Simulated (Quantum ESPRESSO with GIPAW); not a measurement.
# Solid-state NMR of KSrCO3F by GIPAW

Aim: the magnetic shielding of every site in KSrCO3F.

Main program and level: Quantum ESPRESSO with GIPAW 8.0dev (patched build); DFT, PBEsol, plane-wave PAW (pslibrary 1.0.0 recipes), scalar-relativistic, GIPAW; a patched development version of the program.

## 1. Set-up

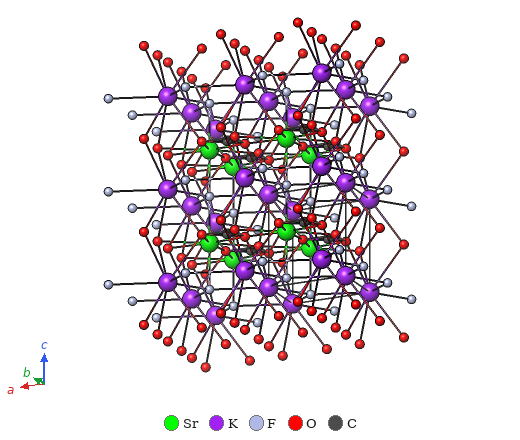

The starting structure, seen from a free direction (strontium green, potassium purple, fluorine light blue, oxygen red, carbon dark grey). 2×2×2 cells are drawn. Some periodic images of atoms are drawn too.

Coordinates:

```cif
data_structure
_symmetry_space_group_name_H-M 'P-6m2'
_symmetry_Int_Tables_number 187
_cell_length_a 5.2598
_cell_length_b 5.2598
_cell_length_c 4.6956
_cell_angle_alpha 90.000
_cell_angle_beta 90.000
_cell_angle_gamma 120.000
_cell_volume 112.50
loop_
_atom_site_label
_atom_site_type_symbol
_atom_site_symmetry_multiplicity
_atom_site_Wyckoff_symbol
_atom_site_fract_x
_atom_site_fract_y
_atom_site_fract_z
_atom_site_occupancy
Sr1 Sr 1 f 0.66667 0.33333 0.50000 1
K1 K 1 a 0.00000 0.00000 0.00000 1
F1 F 1 e 0.66667 0.33333 0.00000 1
O1 O 3 k 0.19092 0.80908 0.50000 1
C1 C 1 d 0.33333 0.66667 0.50000 1
```

The cell is an entry of the Crystallography Open Database; it need not be the form that is stable at ambient conditions.

This structure had its atoms relaxed beforehand (DFT, PBEsol, plane-wave PAW (pslibrary 1.0.0 recipes), Quantum ESPRESSO with GIPAW), starting from the database entry, since shieldings follow bond lengths closely.

## 2. Self-consistent run

The shielding is a linear response of the occupied states, which this run provides. It is converged far beyond what an energy needs, since the response uses the wavefunctions themselves. No empty states are asked for: the response is solved without them. The mesh has a spacing of 0.35 Å⁻¹ at most. The PAW files were made with ld1.x from the pslibrary 1.0.0 recipes, with GIPAW reconstruction switched on (the recipe of F slightly mended, as the packaged one fails to give a sound file).

The input, scf.in:

```
&control
  calculation = 'scf'
  prefix = 'x'
  outdir = './tmp/'
  pseudo_dir = './'
/
&system
  ibrav = 0
  nat = 7
  ntyp = 5
  ecutwfc = 55
  ecutrho = 330
  nbnd = 24
/
&electrons
  conv_thr = 1.0d-10
  mixing_beta = 0.7
  electron_maxstep = 100
/
ATOMIC_SPECIES
  Sr 87.620 Sr.pbesol-spn-kjpaw_psl.1.0.0-gipaw.UPF
  K 39.098 K.pbesol-spn-kjpaw_psl.1.0.0-gipaw.UPF
  F 18.998 F.pbesol-n-kjpaw_psl.1.0.0-gipaw.UPF
  O 15.999 O.pbesol-n-kjpaw_psl.1.0.0-gipaw.UPF
  C 12.011 C.pbesol-n-kjpaw_psl.1.0.0-gipaw.UPF
CELL_PARAMETERS angstrom
  5.25980000 0.00000000 0.00000000
  -2.62990000 4.55512042 0.00000000
  0.00000000 0.00000000 4.69560000
ATOMIC_POSITIONS crystal
  Sr 0.66666667 0.33333333 0.50000000
  K -0.00000000 -0.00000000 0.00000000
  F 0.66666667 0.33333333 0.00000000
  O 0.19091705 0.80908295 0.50000000
  O 0.19091705 0.38183410 0.50000000
  O 0.61816590 0.80908295 0.50000000
  C 0.33333333 0.66666667 0.50000000
K_POINTS automatic
  4 4 4 0 0 0
```

The run is started by

```console
> mpirun -np 4 pw.x -nk 4 -in scf.in > scf.out
```

Log:

```text
using ibrav=0 with symmetry is DISCOURAGED, use correct ibrav instead

     bravais-lattice index     =            0
     lattice parameter (alat)  =       9.9396  a.u.
     unit-cell volume          =     759.2010 (a.u.)^3
     number of atoms/cell      =            7
     number of atomic types    =            5
     number of electrons       =        48.00
     number of Kohn-Sham states=           24
     kinetic-energy cutoff     =      55.0000  Ry
     charge density cutoff     =     330.0000  Ry
     scf convergence threshold =      1.0E-10
     mixing beta               =       0.7000
     number of iterations used =            8  plain     mixing
     Exchange-correlation= SLA-PW-PSX-PSC
                           (   1   4  10   8   0   0   0)
[...]
Sr               10.00    87.62000     Sr( 1.00)
     K                 9.00    39.09800     K ( 1.00)
     F                 7.00    18.99800     F ( 1.00)
     O                 6.00    15.99900     O ( 1.00)
     C                 4.00    12.01100     C ( 1.00)

     12 Sym. Ops. (no inversion) found
[...]
number of k points=    12
[...]
Dense  grid:    76899 G-vectors     FFT dimensions: (  60,  60,  54)

     Smooth grid:    41939 G-vectors     FFT dimensions: (  48,  48,  45)

     Check: negative core charge=   -0.000005

     Initial potential from superposition of free atoms

     starting charge      47.9743, renormalised to      48.0000
     Starting wfcs are   36 randomized atomic wfcs

     Self-consistent Calculation

     iteration #  1     ecut=    55.00 Ry     beta= 0.70
     Davidson diagonalization with overlap
     ethr =  1.00E-02,  avg # of iterations =  2.0

     total energy              =    -567.93335349 Ry
     estimated scf accuracy    <       1.36825799 Ry

     iteration #  2     ecut=    55.00 Ry     beta= 0.70
     Davidson diagonalization with overlap
     ethr =  2.85E-03,  avg # of iterations =  6.0

     total energy              =    -568.52747601 Ry
     estimated scf accuracy    <       1.66155325 Ry

     iteration #  3     ecut=    55.00 Ry     beta= 0.70
     Davidson diagonalization with overlap
     ethr =  2.85E-03,  avg # of iterations =  2.0

     total energy              =    -568.60128790 Ry
     estimated scf accuracy    <       0.32117024 Ry

[...]
total energy              =    -568.77989980 Ry
[...]
iteration # 20     ecut=    55.00 Ry     beta= 0.70
     Davidson diagonalization with overlap
     ethr =  1.14E-12,  avg # of iterations =  1.0

     total energy              =    -568.77989980 Ry
     estimated scf accuracy    <          5.1E-10 Ry

     iteration # 21     ecut=    55.00 Ry     beta= 0.70
     Davidson diagonalization with overlap
     ethr =  1.07E-12,  avg # of iterations =  5.0

     End of self-consistent calculation
     [one-electron energies left out]

!    total energy              =    -568.77989980 Ry
     total all-electron energy =     -8283.765642 Ry
     estimated scf accuracy    <          8.8E-12 Ry

     The total energy is the sum of the following terms:
     one-electron contribution =    -119.63177597 Ry
     hartree contribution      =      84.42975476 Ry
     xc contribution           =     -65.76433471 Ry
     ewald contribution        =    -181.86444707 Ry
     one-center paw contrib.   =    -285.94909680 Ry

     convergence has been achieved in  21 iterations
[...]
JOB DONE.
```

Wall time 37 s (4 MPI ranks of Arm Neoverse V1, shared host); peak memory 0.74 GiB.

It converged in 21 cycles to an estimated accuracy of 9e-12 Ry, on 12 irreducible k-points.

## 3. Magnetic response

The job finds the current that a weak uniform field induces (applied as a long wave, q_gipaw) and the field that this current makes at each nucleus. On atoms with p or d valence electrons much of the paramagnetic part arises close to the nucleus, where the PAW partial waves rebuild the true states. pawproj makes the reconstruction use the PAW data sets' own projectors.

The input, nmr.in:

```
&inputgipaw
  job = 'nmr'
  prefix = 'x'
  tmp_dir = './tmp/'
  restart_mode = 'from_scratch'
  verbosity = 'low'
  q_gipaw = 0.01
  spline_ps = .true.
  conv_threshold = 1.0d-11
  use_nmr_macroscopic_shape = .false.
  pawproj(1) = .true.
  pawproj(2) = .true.
  pawproj(3) = .true.
  pawproj(4) = .true.
  pawproj(5) = .true.
/
```

The run is started by

```console
> mpirun -np 4 gipaw.x -in nmr.in > nmr.out
```

Log:

```text
[banner, memory and clock lines left out]
[a note of our patched build left out]

     Parallelizing q-star over 1 images

     IMPORTANT: XC functional enforced from input :
     Exchange-correlation= PBESOL
                           (   1   4  10   8   0   0   0)
     Any further DFT definition will be discarded
     Please, verify this is what you really want

     Check: negative core charge=   -0.000005
[...]
projs nearly linearly dependent: l=0  n1,n2= 1, 2  s=  0.99265140
[...]
projs nearly linearly dependent: l=0  n1,n2= 1, 2  s=  0.99583929
[...]
WARNING: some symmetry operations do not permute x, y and z, so the susceptibility and the shape term are
     wrong: all shieldings move alike (in wurtzite BN nosym gave 13 and 6 ppm more at 3 and 6 points an axis).
     Run pw.x with nosym, and raise the mesh until the susceptibility stays

     alpha_pv=     64.0256 eV

     spline_ps is .false., expect some extrapolation errors

     q-space interpolation up to    66.00 Rydberg

     GIPAW job: nmr
     NMR macroscopic correction: no
[...]
Computing the magnetic susceptibility     isolve=0    ethr=  0.1000E-10
     Starting from scratch
     k-point #    1 of    12      pool #  1    cpu time:       1.7
[...]
End of magnetic susceptibility calculation

     f-sum rule (1st term):
           -47.3687          0.0000          0.0000
             0.0000        -47.3687          0.0000
             0.0000         -0.0000        -47.3664

     f-sum rule (2nd term):
            -1.0503          0.0000          0.0000
             0.0000         -1.0503         -0.0000
             0.0000         -0.0000         -1.0558

     f-sum rule (should be   -48.4120):
           -48.4190          0.0000          0.0000
             0.0000        -48.4190         -0.0000
             0.0000         -0.0000        -48.4222

[... susceptibilities left out ...]
     Contributions to the NMR chemical shifts: -------------------------------

     Macroscopic shape contribution in ppm:                    0.00
             0.0000          0.0000          0.0000
             0.0000          0.0000          0.0000
             0.0000          0.0000          0.0000

     Core contribution in ppm:

     Atom  1  Sr  pos: (  0.500000  0.288675  0.446367)  core sigma:        3439.71
     Atom  2  K   pos: (  0.000000  0.000000  0.000000)  core sigma:        1192.38
     Atom  3  F   pos: (  0.500000  0.288675  0.000000)  core sigma:         305.83
     Atom  4  O   pos: ( -0.213624  0.700686  0.446367)  core sigma:         270.50
     Atom  5  O   pos: (  0.000000  0.330678  0.446367)  core sigma:         270.50
     Atom  6  O   pos: (  0.213624  0.700686  0.446367)  core sigma:         270.50
     Atom  7  C   pos: ( -0.000000  0.577350  0.446367)  core sigma:         199.99

     Bare contribution in ppm:

     Atom  1  Sr  pos: (  0.500000  0.288675  0.446367)  bare sigma:         103.50
[...]
Atom  2  K   pos: (  0.000000  0.000000  0.000000)  bare sigma:         124.32
[...]
Atom  3  F   pos: (  0.500000  0.288675  0.000000)  bare sigma:          76.17
[...]
Atom  4  O   pos: ( -0.213624  0.700686  0.446367)  bare sigma:           9.51
[...]
Atom  5  O   pos: (  0.000000  0.330678  0.446367)  bare sigma:           9.51
[...]
Atom  6  O   pos: (  0.213624  0.700686  0.446367)  bare sigma:           9.51
[...]
Atom  7  C   pos: ( -0.000000  0.577350  0.446367)  bare sigma:         -87.63
[...]
Diamagnetic contribution in ppm:

     Atom  1  Sr  pos: (  0.500000  0.288675  0.446367)  dia sigma:         -26.20
[...]
Atom  2  K   pos: (  0.000000  0.000000  0.000000)  dia sigma:          -3.51
[...]
Atom  3  F   pos: (  0.500000  0.288675  0.000000)  dia sigma:          43.04
[...]
Atom  4  O   pos: ( -0.213624  0.700686  0.446367)  dia sigma:          17.64
[...]
Atom  5  O   pos: (  0.000000  0.330678  0.446367)  dia sigma:          17.64
[...]
Atom  6  O   pos: (  0.213624  0.700686  0.446367)  dia sigma:          17.64
[...]
Atom  7  C   pos: ( -0.000000  0.577350  0.446367)  dia sigma:           4.34
[...]
Paramagnetic contribution in ppm:

     Atom  1  Sr  pos: (  0.500000  0.288675  0.446367)  para sigma:       -1435.19
[...]
Atom  2  K   pos: (  0.000000  0.000000  0.000000)  para sigma:        -201.76
[...]
Atom  3  F   pos: (  0.500000  0.288675  0.000000)  para sigma:         102.66
[...]
Atom  4  O   pos: ( -0.213624  0.700686  0.446367)  para sigma:         -34.85
[...]
Atom  5  O   pos: (  0.000000  0.330678  0.446367)  para sigma:         -34.85
[...]
Atom  6  O   pos: (  0.213624  0.700686  0.446367)  para sigma:         -34.85
[...]
Atom  7  C   pos: ( -0.000000  0.577350  0.446367)  para sigma:        -100.10
[...]
Paramagnetic US occ-occ contribution in ppm:

     Atom  1  Sr  pos: (  0.500000  0.288675  0.446367)  para_oo sigma:          -5.05
[...]
Atom  2  K   pos: (  0.000000  0.000000  0.000000)  para_oo sigma:          -0.46
[...]
Atom  3  F   pos: (  0.500000  0.288675  0.000000)  para_oo sigma:           0.46
[...]
Atom  4  O   pos: ( -0.213624  0.700686  0.446367)  para_oo sigma:          -1.79
[...]
Atom  5  O   pos: (  0.000000  0.330678  0.446367)  para_oo sigma:          -1.79
[...]
Atom  6  O   pos: (  0.213624  0.700686  0.446367)  para_oo sigma:          -1.79
[...]
Atom  7  C   pos: ( -0.000000  0.577350  0.446367)  para_oo sigma:          -0.51
[...]
Paramagnetic US L_R Q_R contribution in ppm:

     Atom  1  Sr  pos: (  0.500000  0.288675  0.446367)  para_lq sigma:         792.98
[...]
Atom  2  K   pos: (  0.000000  0.000000  0.000000)  para_lq sigma:         105.55
[...]
Atom  3  F   pos: (  0.500000  0.288675  0.000000)  para_lq sigma:        -312.20
[...]
Atom  4  O   pos: ( -0.213624  0.700686  0.446367)  para_lq sigma:        -215.51
[...]
Atom  5  O   pos: (  0.000000  0.330678  0.446367)  para_lq sigma:        -215.51
[...]
Atom  6  O   pos: (  0.213624  0.700686  0.446367)  para_lq sigma:        -215.51
[...]
Atom  7  C   pos: ( -0.000000  0.577350  0.446367)  para_lq sigma:         -29.23
[...]
Total NMR chemical shifts in ppm: ---------------------------------------
     (adopting the Simpson convention for anisotropy and asymmetry)-----------

     Atom  1  Sr  pos: (  0.500000  0.288675  0.446367)  Total sigma:        2869.76
          2813.5372         -0.0000          0.0000
            -0.0000       2813.5372          0.0000
             0.0000          0.0000       2982.2005

     Sr      1    anisotropy:    168.66    eta:    0.0000
[...]
Atom  2  K   pos: (  0.000000  0.000000  0.000000)  Total sigma:        1216.53
          1209.4642         -0.0000         -0.0000
            -0.0000       1209.4642          0.0000
             0.0000         -0.0000       1230.6573

     K       2    anisotropy:     21.19    eta:    0.0000
[...]
Atom  3  F   pos: (  0.500000  0.288675  0.000000)  Total sigma:         215.96
           120.9132         -0.0000         -0.0000
            -0.0000        120.9132         -0.0000
            -0.0000          0.0000        406.0398

     F       3    anisotropy:    285.13    eta:    0.0000
[...]
Atom  4  O   pos: ( -0.213624  0.700686  0.446367)  Total sigma:          45.50
            -5.4093        -25.7985         -0.0000
           -25.7985        -35.1988         -0.0000
            -0.0000          0.0000        177.1018

     O       4    anisotropy:    197.41    eta:    0.4527
[...]
Atom  5  O   pos: (  0.000000  0.330678  0.446367)  Total sigma:          45.50
[... its tensor is left out ...]
     Atom  6  O   pos: (  0.213624  0.700686  0.446367)  Total sigma:          45.50
[... its tensor is left out ...]
     Atom  7  C   pos: ( -0.000000  0.577350  0.446367)  Total sigma:         -13.15
           -37.6304         -0.0000          0.0000
            -0.0000        -37.6304         -0.0000
             0.0000         -0.0000         35.7987

     C       7    anisotropy:     73.43    eta:    0.0000
[...]
```

Run time: 3.7 min. Hardware: 4 MPI ranks; peak memory 0.48 GiB; 15 min of CPU time.

The f-sum rule is met to 0.010 of 48.4 (0.02 %). Converged shieldings require that this miss be small, but a small miss does not prove them. gipaw.x warns that with these symmetry operations the susceptibility and the shape term are unreliable; the other terms are not touched.

From the symmetric part of each tensor, with principal values σ11 ≤ σ22 ≤ σ33: σ_iso is their mean, the span is σ33 − σ11 and the skew 3(σ_iso − σ22)/span. (gipaw.x prints an anisotropy in another convention.)

```
site  atom no.  atoms in cell  σ_iso (ppm)  span (ppm)  skew
  Sr         1              1         2870         169  1.00
   K         2              1       1216.5        21.2  1.00
   F         3              1        216.0       285.1  1.00
   O         4              3         45.5       227.2  0.48
   C         7              1        -13.2        73.4  1.00
```

The macroscopic shape term is switched off. For a spherical sample the valence susceptibility of this run would add about 6 ppm to every site, a rough estimate, since the susceptibility converges slowly and lacks part of the PAW terms, above all in hexagonal and trigonal cells. Differences within the crystal don't depend on it, but shieldings of different compounds can't be compared to better than a few ppm without it.

An axis of order three or more runs through Sr, K, F and C, so two principal values coincide and the skew is ±1. In this run the largest span is that of F (site symmetry -6m2), with principal values 120.9, 120.9 and 406.0 ppm. On O the middle shielded direction lies along its short bond to C.

17O, 39K and 87Sr also have a quadrupolar coupling here. It is not given: on PAW files the efg job of this gipaw.x leaves out the augmentation charge of neighbouring atoms and can miss by tens of per cent.

## 4. From shieldings to shifts

Spectra are read against a reference compound, and shifts rise as shieldings fall. A slope other than one corrects for the functional's tendency to overstate or understate differences of shielding.

Reference lines, from the same functional and files: 19F: δ = (90.6 − σ) / 1.258, zero at CFCl3, fitted to 14 measured values, from BaF2, BaLiF3, CdF2, InF3, K3YF6, KF, LiF, MgF2 and NaF and others, with a scatter of 7.1 ppm r.m.s. (CaF2 and ScF3 fall off this line, as semilocal functionals put their cations' empty d or f shells too low, and are left out), on σ without the shape term; 13C: δ = (162.2 − σ), zero at TMS, fitted to 5 measured values, from C, Li2CO3, MgCO3, Na2CO3 and SiC, with a scatter of 0.85 ppm r.m.s., on σ without the shape term. Kinds of site that fitted badly were split off after the misses were seen, so the scatter is that of the points kept.

Covalently bonded atoms count as neighbours within 1.18 times the sum of their radii. Otherwise a cation's neighbours lie within 1.2 times its shortest bond (1.3 for large cations, each anion's radius taken off where they differ), and an anion's are the cations that count it.

```
site  atom no.  atoms in cell     surroundings     bonds (Å)  δ_iso (ppm)
  Sr         1              1           SrF2O6  2.35 to 2.64            -
   K         2              1            KF3O6  2.92 to 3.04            -
   F         3              1   bound to Sr2K3  2.35 to 3.04        -99.7
   O         4              3  bound to CSr2K2  1.30 to 2.92            -
   C         7              1              CO3         1.297        175.4
```

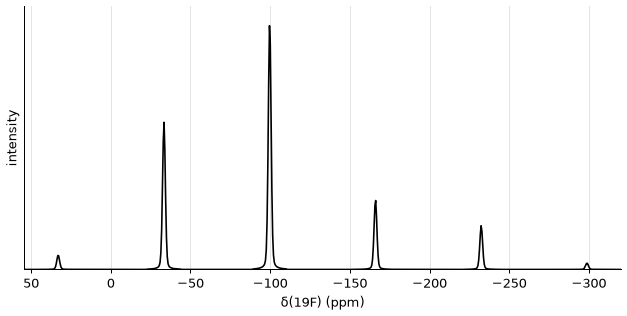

Simulated spectrum: 19F MAS at 25 kHz, 9.4 T (376.7 MHz), lines broadened by 2 ppm; rigid lattice, with dipolar and J couplings left out. Lines over 1.5 % of the strongest (ppm: area): 33.0: 0.06, -33.4: 0.59, -99.7: 1.00, -166.1: 0.28, -232.4: 0.17, -298.8: 0.03. Spinning sidebands lie 66.4 ppm apart.

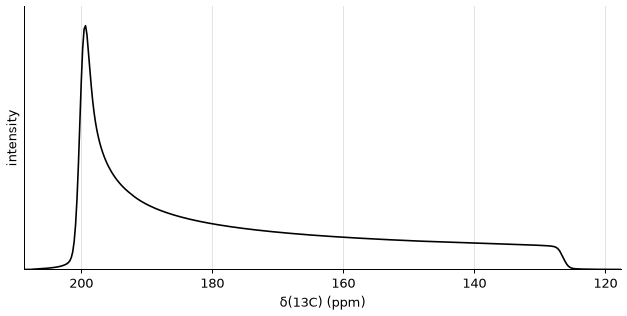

Simulated spectrum: 13C static powder, 7.05 T (75.5 MHz), lines broadened by 1.5 ppm; rigid lattice, with dipolar and J couplings left out. Most prominent maxima (ppm: height): 199.3: 1.00.

## 5. Summary of results

| Item | Value |
| --- | --- |
| 19F shift | -99.7 ppm |
| 13C shift | 175.4 ppm |
| 17O shielding without shape term | 45.5 ppm |
| 39K shielding without shape term | 1216.5 ppm |
| 87Sr shielding without shape term | 2870 ppm |

What this shows: 19F has one site (bound to Sr2K3), with isotropic shift -99.7 ppm. 13C has one site (CO3), with isotropic shift 175.4 ppm. No sound run at another cutoff or mesh is at hand, so convergence rests on the f-sum rule and on experience with these files. The scalar-relativistic files are used with non-relativistic response operators, which weighs most on the heavy atoms' own shieldings. This build of gipaw.x prints that it is not audited and that its numbers are no references by themselves. It also reports spline_ps as false although the input sets it; why was not traced.

[Banner, clock, file and message-heading lines were taken out of the pw.x and gipaw.x logs.]

[Logs are printed without paths, hosts, clocks, repeated set-up lines and the standing remarks that a program may print on its own settings, such as how far it seeks lower states.]

[Hosts, paths, dates, database ids (printed as entryN), source tags and the programs' standing remarks are cut or masked in the printed files.]

[Where no reference line passes its bar on scatter, no shift is given, so a measured shift of this compound may stand uncompared.]
